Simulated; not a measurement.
# PtTe₂: reflectivity from infrared to ultraviolet

Moncheite (PtTe₂), trigonal, space group P3̄m1 (No. 164), a = 4.010 Å and c = 5.201 Å. The program computed the response with r²SCAN, for independent particles, on a mesh of 12 × 12 × 8 k-points. The carriers enter as a Drude term with a damping of 0.05 eV, which is set by hand. The field points across the optic axis.

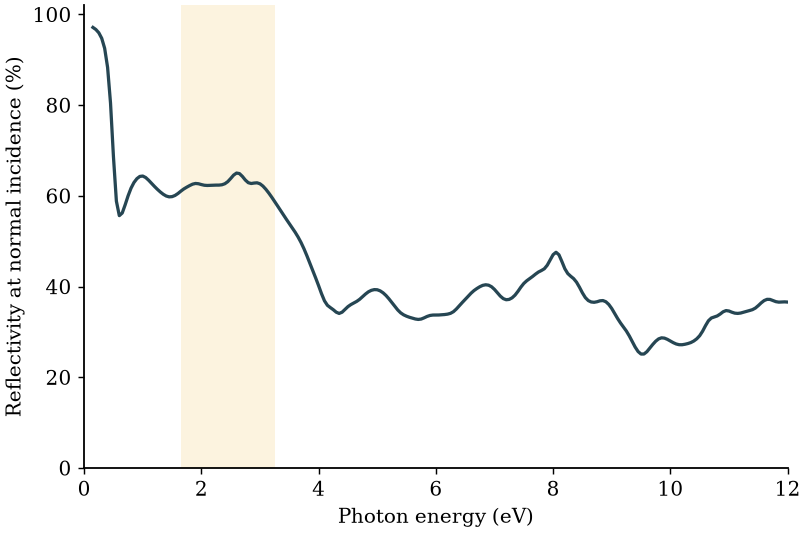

At 0.5 eV the metal reflects 69 % of the light. Within the visible range (shaded) the value runs between 59 and 65 %. Reflectivity falls under one half at 3.7 eV. The carriers alone would have a plasma energy of 4.1 eV; transitions between bands shape the curve as well.

Local fields are left out. Spin–orbit coupling, sizeable for Pt and Te, isn't included.

Measured cost: 6.7 min on 4 threads of Arm Neoverse V2, shared host (SCF and optical response, r2SCAN, Te2Pt, 3 atoms, k-mesh 9×9×6, cutoff 500 eV, dense mesh 12×12×8).
